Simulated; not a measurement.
## V_B-Se_P (−2) in a 54-atom cell of BP (F-43m)

How does the lattice of BP (F-43m) respond to V_B-Se_P at charge −2, and which states lie at the filling edge? The model is a cell of 54 host atoms with 1 site emptied and Se put on another atom's site.

Program: an electronic-structure code. Level of theory: plane-wave PAW DFT, r2SCAN; relaxation and single points of a defect supercell at fixed charge in a uniform background. Results are calculated unless marked as measured.

## (1) The structure

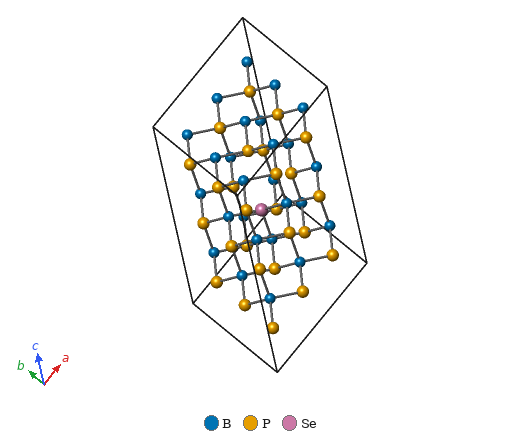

The starting structure, seen slightly off an axis (boron blue, phosphorus orange, selenium pink).

The cell holds 53 atoms: 26 B, 26 P and 1 Se. Cell: a = 9.623 Å, b = 9.623 Å, c = 9.623 Å, α = 60.0°, β = 60.0°, γ = 60.0°. It derives from BP (space group F-43m). Nearest the centre at fractional (0.625, 0.292, 0.625): Se22 at 0.98 Å, P24 at 2.47 Å, P40 at 2.47 Å, P28 at 2.47 Å, B41 at 2.47 Å, B45 at 2.47 Å, B29 at 2.47 Å, B5 at 3.35 Å. The cell carries charge −2.

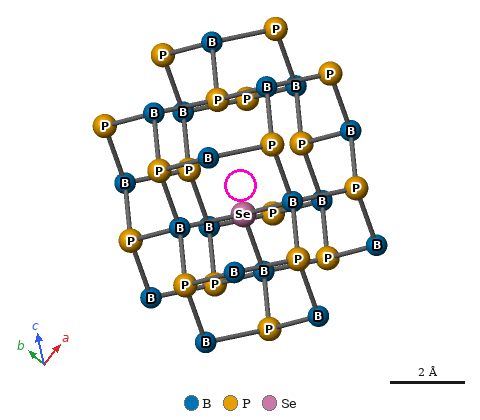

The atoms within 5 Å of the centre. A ring marks the centre wherever it is empty.

Screening for the image-charge correction: ε∞ = 9.31, ε0 = 9.42, computed on the host (DFPT, PBEsol, on the r2SCAN cell), and a cell off the functional's own equilibrium shifts the ionic part.

The cell's shortest repeat is 9.6 Å.

The total moment is held at 2 μB.

## (2) Relaxation, r2SCAN

Random displacements of about 0.05 Å break the site symmetry at the start, so that the relaxation can reach a distorted minimum if there is one. Forces are taken on a 2×2×2 shifted mesh. The cell holds 2 electrons more than the neutral one, with a uniform background that keeps it neutral on the whole. The moment is locked at 2 μB to get this spin state; other moments, where tried, are runs of their own.

Contents of qm2_M2.relax/input.yaml:

```yaml
crystal:
  lattice:
    - [0.0, 6.80455623, 6.80455623]
    - [6.80455623, 0.0, 6.80455623]
    - [6.80455623, 6.80455623, 0.0]
  atoms:
    - { symbol: B, position: [0.0, 0.0, 0.0] }
    - { symbol: P, position: [0.25, 0.25, 0.25] }
    - { symbol: B, position: [0.0, 0.0, 0.33333333] }
    - { symbol: P, position: [0.25, 0.25, 0.58333333] }
    - { symbol: B, position: [0.0, 0.0, 0.66666667] }
    - { symbol: P, position: [0.25, 0.25, 0.91666667] }
    - { symbol: B, position: [0.0, 0.33333333, 0.0] }
    - { symbol: P, position: [0.25, 0.58333333, 0.25] }
    - { symbol: B, position: [0.0, 0.33333333, 0.33333333] }
    - { symbol: P, position: [0.25, 0.58333333, 0.58333333] }
    - { symbol: B, position: [0.0, 0.33333333, 0.66666667] }
    - { symbol: P, position: [0.25, 0.58333333, 0.91666667] }
    - { symbol: B, position: [0.0, 0.66666667, 0.0] }
    - { symbol: P, position: [0.25, 0.91666667, 0.25] }
    - { symbol: B, position: [0.0, 0.66666667, 0.33333333] }
    - { symbol: P, position: [0.25, 0.91666667, 0.58333333] }
    - { symbol: B, position: [0.0, 0.66666667, 0.66666667] }
    - { symbol: P, position: [0.25, 0.91666667, 0.91666667] }
    - { symbol: B, position: [0.33333333, 0.0, 0.0] }
    - { symbol: P, position: [0.58333333, 0.25, 0.25] }
    - { symbol: B, position: [0.33333333, 0.0, 0.33333333] }
    - { symbol: Se, position: [0.58333333, 0.25, 0.58333333] }
    - { symbol: B, position: [0.33333333, 0.0, 0.66666667] }
    - { symbol: P, position: [0.58333333, 0.25, 0.91666667] }
    - { symbol: B, position: [0.33333333, 0.33333333, 0.0] }
    - { symbol: P, position: [0.58333333, 0.58333333, 0.25] }
    - { symbol: B, position: [0.33333333, 0.33333333, 0.33333333] }
    - { symbol: P, position: [0.58333333, 0.58333333, 0.58333333] }
    - { symbol: B, position: [0.33333333, 0.33333333, 0.66666667] }
    - { symbol: P, position: [0.58333333, 0.58333333, 0.91666667] }
    - { symbol: B, position: [0.33333333, 0.66666667, 0.0] }
    - { symbol: P, position: [0.58333333, 0.91666667, 0.25] }
    - { symbol: B, position: [0.33333333, 0.66666667, 0.33333333] }
    - { symbol: P, position: [0.58333333, 0.91666667, 0.58333333] }
    - { symbol: B, position: [0.33333333, 0.66666667, 0.66666667] }
    - { symbol: P, position: [0.58333333, 0.91666667, 0.91666667] }
    - { symbol: B, position: [0.66666667, 0.0, 0.0] }
    - { symbol: P, position: [0.91666667, 0.25, 0.25] }
    - { symbol: B, position: [0.66666667, 0.0, 0.33333333] }
    - { symbol: P, position: [0.91666667, 0.25, 0.58333333] }
    - { symbol: B, position: [0.66666667, 0.0, 0.66666667] }
    - { symbol: P, position: [0.91666667, 0.25, 0.91666667] }
    - { symbol: B, position: [0.66666667, 0.33333333, 0.0] }
    - { symbol: P, position: [0.91666667, 0.58333333, 0.25] }
    - { symbol: B, position: [0.66666667, 0.33333333, 0.33333333] }
    - { symbol: P, position: [0.91666667, 0.58333333, 0.58333333] }
    - { symbol: P, position: [0.91666667, 0.58333333, 0.91666667] }
    - { symbol: B, position: [0.66666667, 0.66666667, 0.0] }
    - { symbol: P, position: [0.91666667, 0.91666667, 0.25] }
    - { symbol: B, position: [0.66666667, 0.66666667, 0.33333333] }
    - { symbol: P, position: [0.91666667, 0.91666667, 0.58333333] }
    - { symbol: B, position: [0.66666667, 0.66666667, 0.66666667] }
    - { symbol: P, position: [0.91666667, 0.91666667, 0.91666667] }
  host:
    repeats: [3, 3, 3]
    atoms:
      - { symbol: B, position: [0.0, 0.0, 0.0] }
      - { symbol: P, position: [0.75, 0.75, 0.75] }
total_charge: -2
basis:
  ecutwfc: 500
  xc_grid: 2
hamiltonian:
  xc: r2scan
  pseudopotentials: { kind: paw, paw: { folder: soft_1 } }
kpoints:
  mp_grid: { grid: [2, 2, 2], shift: [0.5, 0.5, 0.5] }
magnetization:
  spin_polarized: true
  initial_magnetization: 2
  spin_locking: { lock_magnetization: hard }
scf:
  occupations: { method: fixed }
  max_iter: 80
output:
  forces: true
  charged_corrections:
    epsilon: 9.31
    static_epsilon: 9.42
    defect_position: [0.625, 0.291667, 0.625]
relax:
  f_tol: 0.02
  max_steps: 80
  random_displacement: { amplitude: 0.05, seed: 3709 }
checkpoint:
  write: "../qm2_M2.relax.run"
  compress: false
  write_wavefunctions: true
  write_every: 100000
```

Run with:

```sh
> dft run input.yaml --threads 4 --pin off --max-ram 7536MiB --backend cpu --events-out ev --progress --plain --runs-dir out
```

Numbers of over 12 decimals in the logs are rounded to 6 here.

The program printed:

```text
[... repeated set-up lines and file paths are left out, and long positions are rounded to six places ...]
Warning: This run holds its total moment fixed (magnetization.spin_locking.lock_magnetization: hard) and mixes its density by anderson or broyden (scf.mixing.algorithm, typed or taken by auto). [...]
Engine: dft, aarch64-unknown-linux-gnu
Pseudopotentials: kind: paw
Pseudopotential: B, paw, valence charge 3, recommended cutoff 500 eV (meta_gga), soft_1/B.paw
Pseudopotential: P, paw, valence charge 5, recommended cutoff 500 eV (meta_gga), soft_1/P.paw
Pseudopotential: Se, paw, valence charge 16, recommended cutoff 500 eV (meta_gga), soft_1/Se.paw
Functional definition: r2SCAN
  parameter k0 = 0.174
  parameter k1 = 0.065
  parameter a1 = 4.9479
  exchange = r2scan_x(k0 = k0, k1 = k1, a1 = a1)
  correlation = r2scan_c
Crystal: 53 atoms, lattice volume = 630.129 Å³
Basis set: ecut = 500 eV, 16049 PW (Γ), exchange–correlation on 144×144×144 points (8 copies of the dense FFT grid, shifted against one another)
Bands: 167, of which v1, the nominal top of the filled ones, is band 113 counted from 1 (112 counted from 0)
Symmetry: 1 space group operations
k-points: 4 of 8 (time reversal used)
Non-local potential: B, projectors of the file, l = 0: 2, l = 1: 2, l = 2: 1
Non-local potential: P, projectors of the file, l = 0: 2, l = 1: 2, l = 2: 1
Non-local potential: Se, projectors of the file, l = 0: 2, l = 1: 2, l = 2: 3, l = 3: 1
PAW form: soft (Blöchl's): semilocal exchange-correlation on the pseudo side does not see the compensation charge
PAW frozen core: B, regenerated for the run's functional (the file was generated under x = pbe(κ = 0.804, μ = 0.219515), c = pbe(β = 0.066725))
PAW frozen core: P, regenerated for the run's functional (the file was generated under x = pbe(κ = 0.804, μ = 0.219515), c = pbe(β = 0.066725))
PAW frozen core: Se, regenerated for the run's functional (the file was generated under x = pbe(κ = 0.804, μ = 0.219515), c = pbe(β = 0.066725))
PAW one-centre angular grid: B, 302 points (default); XC on 223 of its mesh's 2233 points in the sphere
PAW one-centre angular grid: P, 302 points (default); XC on 160 Gauss nodes
PAW one-centre angular grid: Se, 590 points (default); XC on 160 Gauss nodes
Initial density: superposition of atomic densities (chi_scale 0.1, normalization cell, long waves kept (reshape's long-wave potential 0.22 eV rms))
Starting moments: Σ|m| = 2 μB on 53 of 53 sites
Initial wavefunctions: pseudopotential atomic-orbital guess
Functional: x = r2scan, c = r2scan; τ floored in thin density (d = 2e-4 eV/Å³)
SCF iter   1: F=—  HF=-29299.563338 eV  |F-HF|=—  |Δ(HF+E_count)|=         —  Δρ=4.36e-2 (↑4.24e-2 ↓4.36e-2)  dr2=6.50e1  dr2_τ=1.44e0  dr2_m=4.88e-2  M=2.000 μB ∫|m|=2.006 μB  β_m=1.20  ethr=3.10e-3  ⟨swp⟩=5.8  Hψ=4764  notcnv=0  defer=392
preconditioner: auto → Resta (q_TF=auto, 2.300 Å⁻¹)  ε∞=4.5  [insulator: Δε(μ)=0.059 eV  Ē_g=11.616 eV  n_scr=136 (ndim 8)  ℏωp=21.7 eV  f_vac=0.000  ε∞_Penn≈4.5]
spin=Collinear: Resta preconditioning applied to the charge; magnetization (m = ρ↑ − ρ↓) channel mixes plain (no charge-response kernel on spin).
SCF iter   2: F=—  HF=-29290.884402 eV  |F-HF|=—  |Δ(HF+E_count)|=    8.68e0  Δρ=2.94e-2 (↑2.94e-2 ↓2.91e-2)  dr2=2.47e1  dr2_τ=4.74e-2  dr2_m=4.29e-2  M=2.000 μB ∫|m|=2.011 μB  β_m=1.20  ethr=3.10e-3  ⟨swp⟩=3.0  Hψ=2344  notcnv=0  defer=407  κ⁻¹=1.0e0(r=1)
SCF iter   3: F=—  HF=-29286.811630 eV  |F-HF|=—  |Δ(HF+E_count)|=    4.07e0  Δρ=1.26e-2 (↑1.25e-2 ↓1.26e-2)  dr2=3.49e0  dr2_τ=1.35e-2  dr2_m=3.96e-2  M=2.000 μB ∫|m|=2.133 μB  β_m=1.20  ethr=3.10e-3  ⟨swp⟩=3.0  Hψ=2190  notcnv=0  defer=403  κ⁻¹=8.1e-2(r=2)
SCF iter   4: F=—  HF=-29286.636094 eV  |F-HF|=—  |Δ(HF+E_count)|=   1.76e-1  Δρ=5.83e-3 (↑5.80e-3 ↓5.83e-3)  dr2=8.42e-1  dr2_τ=2.69e-3  dr2_m=1.57e-3  M=2.000 μB ∫|m|=2.050 μB  β_m=1.20  ethr=1.55e-3  ⟨swp⟩=3.1  Hψ=1998  notcnv=0  defer=410  κ⁻¹=1.0e-2(r=3)
SCF iter   5: F=—  HF=-29286.606274 eV  |F-HF|=—  |Δ(HF+E_count)|=   2.98e-2  Δρ=1.92e-3 (↑1.92e-3 ↓1.87e-3)  dr2=8.90e-2  dr2_τ=4.43e-4  dr2_m=2.22e-3  M=2.000 μB ∫|m|=2.017 μB  β_m=1.20  ethr=3.73e-4  ⟨swp⟩=2.5  Hψ=2111  notcnv=0  defer=414  κ⁻¹=2.7e-3(r=4)
SCF iter   6: F=—  HF=-29286.620722 eV  |F-HF|=—  |Δ(HF+E_count)|=   1.44e-2  Δρ=8.52e-4 (↑7.83e-4 ↓8.52e-4)  dr2=1.26e-2  dr2_τ=1.87e-4  dr2_m=3.59e-4  M=2.000 μB ∫|m|=2.023 μB  β_m=1.20  ethr=3.94e-5  ⟨swp⟩=3.0  Hψ=1855  notcnv=0  defer=416  κ⁻¹=3.6e-4(r=5)
SCF iter   7: F=—  HF=-29286.623220 eV  |F-HF|=—  |Δ(HF+E_count)|=   2.50e-3  Δρ=6.11e-4 (↑5.46e-4 ↓6.11e-4)  dr2=7.49e-3  dr2_τ=8.72e-5  dr2_m=9.15e-5  M=2.000 μB ∫|m|=2.028 μB  β_m=1.20  ethr=5.56e-6  ⟨swp⟩=2.8  Hψ=1886  notcnv=0  defer=416  κ⁻¹=6.1e-5(r=6)
SCF iter   8: F=—  HF=-29286.623772 eV  |F-HF|=—  |Δ(HF+E_count)|=   5.53e-4  Δρ=3.60e-4 (↑3.43e-4 ↓3.60e-4)  dr2=2.87e-3  dr2_τ=2.91e-5  dr2_m=1.11e-5  M=2.000 μB ∫|m|=2.028 μB  β_m=1.20  ethr=3.32e-6  ⟨swp⟩=2.5  Hψ=2204  notcnv=0  defer=416  κ⁻¹=2.7e-5(r=7)
SCF iter   9: F=—  HF=-29286.624235 eV  |F-HF|=—  |Δ(HF+E_count)|=   4.62e-4  Δρ=2.00e-4 (↑1.33e-4 ↓2.00e-4)  dr2=5.82e-4  dr2_τ=6.29e-6  dr2_m=7.16e-5  M=2.000 μB ∫|m|=2.028 μB  β_m=1.20  ethr=1.27e-6  ⟨swp⟩=2.5  Hψ=1826  notcnv=0  defer=416  κ⁻¹=5.7e-6(r=8)
SCF iter  10: F=—  HF=-29286.624443 eV  |F-HF|=—  |Δ(HF+E_count)|=   2.08e-4  Δρ=1.63e-4 (↑9.12e-5 ↓1.63e-4)  dr2=4.67e-4  dr2_τ=3.15e-6  dr2_m=3.41e-5  M=2.000 μB ∫|m|=2.029 μB  β_m=1.20  ethr=2.57e-7  ⟨swp⟩=2.6  Hψ=1713  notcnv=0  defer=416  κ⁻¹=2.0e-6(r=8)
SCF iter  11: F=—  HF=-29286.624507 eV  |F-HF|=—  |Δ(HF+E_count)|=   6.40e-5  Δρ=7.37e-5 (↑6.53e-5 ↓7.37e-5)  dr2=8.92e-5  dr2_τ=7.97e-7  dr2_m=2.98e-6  M=2.000 μB ∫|m|=2.029 μB  β_m=1.20  ethr=2.07e-7  ⟨swp⟩=2.9  Hψ=1726  notcnv=0  defer=416  κ⁻¹=8.4e-6(r=8)
SCF iter  12: F=—  HF=-29286.624531 eV  |F-HF|=—  |Δ(HF+E_count)|=   2.36e-5  Δρ=4.19e-5 (↑2.99e-5 ↓4.19e-5)  dr2=3.04e-5  dr2_τ=2.06e-7  dr2_m=2.00e-6  M=2.000 μB ∫|m|=2.029 μB  β_m=1.20  ethr=3.95e-8  ⟨swp⟩=3.2  Hψ=1904  notcnv=0  defer=416  κ⁻¹=1.2e-5(r=8)
SCF iter  13: F=—  HF=-29286.624538 eV  |F-HF|=—  |Δ(HF+E_count)|=   7.73e-6  Δρ=1.32e-5 (↑1.13e-5 ↓1.32e-5)  dr2=3.02e-6  dr2_τ=1.93e-8  dr2_m=1.86e-7  M=2.000 μB ∫|m|=2.029 μB  β_m=1.20  ethr=4.42e-9  ⟨swp⟩=3.1  Hψ=4194  notcnv=0  κ⁻¹=2.4e-5(r=8)
SCF iter  14: F=-29286.624539 eV  HF=-29286.624539 eV  |F-HF|=2.63e-7  |Δ(HF+E_count)|=   9.59e-7  Δρ=5.09e-6 (↑4.85e-6 ↓5.09e-6)  dr2=5.26e-7  dr2_τ=5.52e-9  dr2_m=1.06e-8  M=2.000 μB ∫|m|=2.029 μB  ethr=1.33e-9  ⟨swp⟩=4.6  Hψ=3303  notcnv=0
SCF 1 converged in 14 iterations: F = -29286.624539 eV  dr2 = 5.26e-7
[...]
SCF iter   5: F=—  HF=-29288.169537 eV  |F-HF|=—  |Δ(HF+E_count)|=   2.00e-4  Δρ=2.18e-5 (↑1.63e-5 ↓2.18e-5)  dr2=1.14e-5  dr2_τ=6.21e-8  dr2_m=6.60e-7  M=2.000 μB ∫|m|=2.022 μB  β_m=1.20  ethr=2.09e-8  ⟨swp⟩=2.9  Hψ=1712  notcnv=0  defer=369  κ⁻¹=6.3e-4(r=4)
SCF iter   6: F=—  HF=-29288.169538 eV  |F-HF|=—  |Δ(HF+E_count)|=   5.09e-7  Δρ=5.91e-6 (↑5.56e-6 ↓5.91e-6)  dr2=6.03e-7  dr2_τ=2.81e-9  dr2_m=1.58e-8  M=2.000 μB ∫|m|=2.022 μB  β_m=1.20  ethr=5.05e-9  ⟨swp⟩=3.1  Hψ=1892  notcnv=0  defer=369  κ⁻¹=2.0e-4(r=5)
SCF iter   7: F=—  HF=-29288.169538 eV  |F-HF|=—  |Δ(HF+E_count)|=   2.13e-7  Δρ=3.63e-6 (↑2.61e-6 ↓3.63e-6)  dr2=2.25e-7  dr2_τ=8.33e-10  dr2_m=1.13e-8  M=2.000 μB ∫|m|=2.022 μB  β_m=1.20  ethr=2.67e-10  ⟨swp⟩=2.0  Hψ=1748  notcnv=0  defer=369  κ⁻¹=6.6e-5(r=6)
SCF iter   8: F=—  HF=-29288.169538 eV  |F-HF|=—  |Δ(HF+E_count)|=   1.09e-7  Δρ=1.70e-6 (↑1.22e-6 ↓1.70e-6)  dr2=5.41e-8  dr2_τ=3.64e-10  dr2_m=3.47e-9  M=2.000 μB ∫|m|=2.022 μB  β_m=1.20  ethr=4.42e-11  ⟨swp⟩=5.2  Hψ=3970  notcnv=0  κ⁻¹=2.0e-5(r=7)
SCF iter   9: F=—  HF=-29288.169538 eV  |F-HF|=—  |Δ(HF+E_count)|=   2.54e-8  Δρ=7.57e-7 (↑5.21e-7 ↓7.57e-7)  dr2=1.14e-8  dr2_τ=6.72e-11  dr2_m=4.54e-10  M=2.000 μB ∫|m|=2.022 μB  β_m=1.20  ethr=2.39e-11  ⟨swp⟩=4.6  Hψ=3406  notcnv=0  κ⁻¹=2.9e-6(r=8)
SCF iter  10: F=-29288.169538 eV  HF=-29288.169538 eV  |F-HF|=9.09e-10  |Δ(HF+E_count)|=   4.63e-9  Δρ=3.90e-7 (↑3.16e-7 ↓3.90e-7)  dr2=2.85e-9  dr2_τ=2.28e-11  dr2_m=1.48e-10  M=2.000 μB ∫|m|=2.022 μB  ethr=5.05e-12  ⟨swp⟩=4.0  Hψ=2963  notcnv=0
SCF 9 converged in 10 iterations: F = -29288.169538 eV  dr2 = 2.85e-9
relax step   9: F+E_penalty+E_count = -29288.16953811 eV  Δ(F+E_penalty+E_count) = -1.348e-5 eV  max|allowed force component| = 4.088e-3 eV/Å  Δτ_max = 0.0019 Å  (10 SCF iters, accepted)
NSCF: frozen V_eff on 4 k-points
the band table was solved once a step of the walk had ended and its energy, with any forces and stress, was formed, with the checks that follow a solve (7909 applications of the Hamiltonian). They found nothing against the state; [...]
iter 1 solved again at ethr=1.26e-12 eV; its pass at ethr=3.10e-3 eV (dr2=2.84e-9 eV) is discarded
SCF iter   1: F=—  HF=-29288.169538 eV  |F-HF|=—  |Δ(HF+E_count)|=         —  Δρ=3.90e-7 (↑3.16e-7 ↓3.90e-7)  dr2=2.83e-9  dr2_τ=2.28e-11  dr2_m=1.49e-10  M=2.000 μB ∫|m|=2.022 μB  β_m=1.20  ethr=1.26e-12  ⟨swp⟩=3.0  Hψ=4604  notcnv=0
SCF iter   2: F=-29288.169538 eV  HF=-29288.169538 eV  |F-HF|=4.55e-10  |Δ(HF+E_count)|=   1.28e-9  Δρ=3.84e-7 (↑2.39e-7 ↓3.84e-7)  dr2=3.47e-9  dr2_τ=1.11e-11  dr2_m=9.50e-11  M=2.000 μB ∫|m|=2.022 μB  ethr=1.25e-12  ⟨swp⟩=3.0  Hψ=2248  notcnv=0
SCF 10 converged in 2 iterations: F = -29288.169538 eV  dr2 = 3.47e-9
NSCF: frozen V_eff on 4 k-points
the band table was solved once a step of the walk had ended and its energy, with any forces and stress, was formed, with the checks that follow a solve (4959 applications of the Hamiltonian). They found nothing against the state; [...]
SCF converged after 2 iterations
Stability not checked: this state was not tested for a lower state beside it, because the mixer in use, unlike msr1, does not test its closes by its own steps (another_mixer; see scf.mixing.algorithm and scf.lower_state_search)
Magnetization: 2.0000 μB (114.0000 up, 112.0000 down)
Absolute magnetization: 2.0242 μB (∫|ρ↑−ρ↓|, with the PAW one-centre terms)
Spin contamination: 0.0059 ħ² per cell (⟨S²⟩ above its minimum at these occupations)
Per-site moments (μB) at R_I (Å): [(0.00594588, 0.809402), (0.018481, 0.805549), (0.00678904, 0.809549), [... 50 left out ...]
Free energy (F): -29288.169538 eV
Harris-Foulkes:  -29288.169538 eV  (|F-HF|=4.55e-10)
Internal energy: -29288.169538 eV  (E = F + TS)
E sigma→0 (E₀):  -29288.169538 eV
Fermi energy:    10.582587 (↑ 10.930834, ↓ 10.234340) eV
--- Per-component energies (eV) ---
  E_band       = 119.449434
  E_kinetic    = 3281.595597
  E_local      = -4846.261934  (includes V_loc(G=0)·N_el)
  E_nonlocal   = 664.100002
  E_hartree    = 2156.380967
  E_xc         = -2740.593753
  E_vxc        = -2960.721904  (∫ρ·V_xc dr)
  E_paw        = -18929.480079  (= ΣΔE_a)
  E_vpaw       = -467.145433  (= ΣTr[D̂ρ^β])
  E_aug_tail   = 0.000001  (compensation charges beyond the density's cutoff)
  E_vtau       = 135.121159  (kinetic-family band-sum trace: ∫τ·v_τ [+ j·A + Jᵃ·Aᵃ] dr)
  E_ewald      = -8869.304183
  E_core_change = -4.606156  (= ΣΔE_core)
  E_smearing   = -0.000000  (= −TS)
  E_closure    = -0.000000  (closes the sum)
  E_deformation_potential = -32.311395  (in the stress; not in F)
  Σ components = -29288.169538   (vs F -29288.169538, Δ=0.00e0)
--- Forces (eV/Å), atoms counted from 1 ---
  atom   1  B      0.00066467     0.00036793    -0.00087289
  atom   2  P      0.00115147     0.00137244    -0.00156762
  [... 2 atoms left out ...]
  atom   5  B      0.00158878    -0.00066656     0.00331364
  [... 16 atoms left out ...]
  atom  22  Se     0.00211439     0.00235176     0.00227941
  [... 1 atom left out ...]
  atom  24  P      0.00063700     0.00360711    -0.00108334
  [... 3 atoms left out ...]
  atom  28  P      0.00166709    -0.00345113    -0.00032131
  atom  29  B     -0.00057770    -0.00180831    -0.00277106
  [... 7 atoms left out ...]
  atom  37  B     -0.00034057    -0.00202794     0.00192469
  [... 2 atoms left out ...]
  atom  40  P     -0.00106969     0.00333495    -0.00410289
  atom  41  B     -0.00156684    -0.00351600    -0.00168833
  [... 3 atoms left out ...]
  atom  45  B     -0.00118043    -0.00096527    -0.00072123
  [... 5 atoms left out ...]
  atom  51  P      0.00027209     0.00032706    -0.00007746
  [... 2 atoms left out ...]
  max |Σ_I F_I| component: 2.00e-3 eV/Å
--- Charged-cell corrections in eV (Makov–Payne, q = -2.000 e, ε = 9.420) ---
  F (periodic)     = -29288.169538  (uncorrected; the corrections below are reported, never added to it)
  E_corr1          = +1.029977  (monopole, q²α_M/2εL)
  F Makov-Payne    = -29287.139561  (F + E_corr1; no measured alignment; for a localised charge, not one spread in a band: unchecked)
  no potential alignment in this run, which stands beside a crystal: run the host's input off dft write-host-input, and read the two finished runs by dft place-levels (neither reads a slab, a wire or a sheet, whose cell leaves a vacuum)
--- Band table (eV; the first three rows and the last of 8) ---
  k-point 0 ↑: bands = ["-40.0081", "-40.0077", "-39.9134", "-39.9115", [... 159 left out ...] "15.4319", "15.7011", "15.7074", "15.7234"]
  k-point 1 ↑: bands = ["-40.0081", "-40.0077", "-39.9134", "-39.9115", [... 159 left out ...] "15.5800", "15.6583", "15.6914", "15.7993"]
  [... further k-points left out ...]
--- Relaxed structure (9 steps of the walk, 8 accepted, 0 SCFs on fresh bases) ---
  F+E_penalty+E_count = -29288.16953811 eV   max|allowed force component| = 4.088e-3 eV/Å
  atoms:
    - { symbol: B, position: [-0.000347, 0.000775, -0.000258] }
    - { symbol: P, position: [0.248846, 0.250945, 0.249085] }
    [... 2 atoms left out ...]
    - { symbol: B, position: [-0.001440, 0.003590, 0.665968] }
    [... 16 atoms left out ...]
    - { symbol: Se, position: [0.588026, 0.255363, 0.588478] }
    [... 1 atom left out ...]
    - { symbol: P, position: [0.584284, 0.252032, 0.914183] }
    [... 3 atoms left out ...]
    - { symbol: P, position: [0.586299, 0.581284, 0.584194] }
    - { symbol: B, position: [0.325773, 0.335143, 0.668104] }
    [... 7 atoms left out ...]
    - { symbol: B, position: [0.665289, 0.002528, 0.000430] }
    [... 2 atoms left out ...]
    - { symbol: P, position: [0.913930, 0.253768, 0.583925] }
    - { symbol: B, position: [0.667776, -0.006884, 0.668136] }
    [... 3 atoms left out ...]
    - { symbol: B, position: [0.667707, 0.335083, 0.326041] }
    [... 5 atoms left out ...]
    - { symbol: P, position: [0.916871, 0.917400, 0.583135] }
    [... 2 atoms left out ...]
```

Wall time 11 min (4 threads of Arm Neoverse V1, shared host); peak memory 3.7 GiB.

(Continued in part 2 of 2.)

[Logs are printed without paths, hosts, clocks, repeated set-up lines and the standing remarks that a program may print on its own settings, such as how far it seeks lower states.]

[Hosts, paths, dates, database ids (printed as entryN), source tags and the programs' standing remarks are cut or masked in the printed files.]

[A defect's name tells the site on which it was built; relaxed atoms can leave that site.]

[For some hosts the program warned that the k-mesh of the response run may be too coarse for force constants and the static dielectric constant; such warnings are not shown here.]
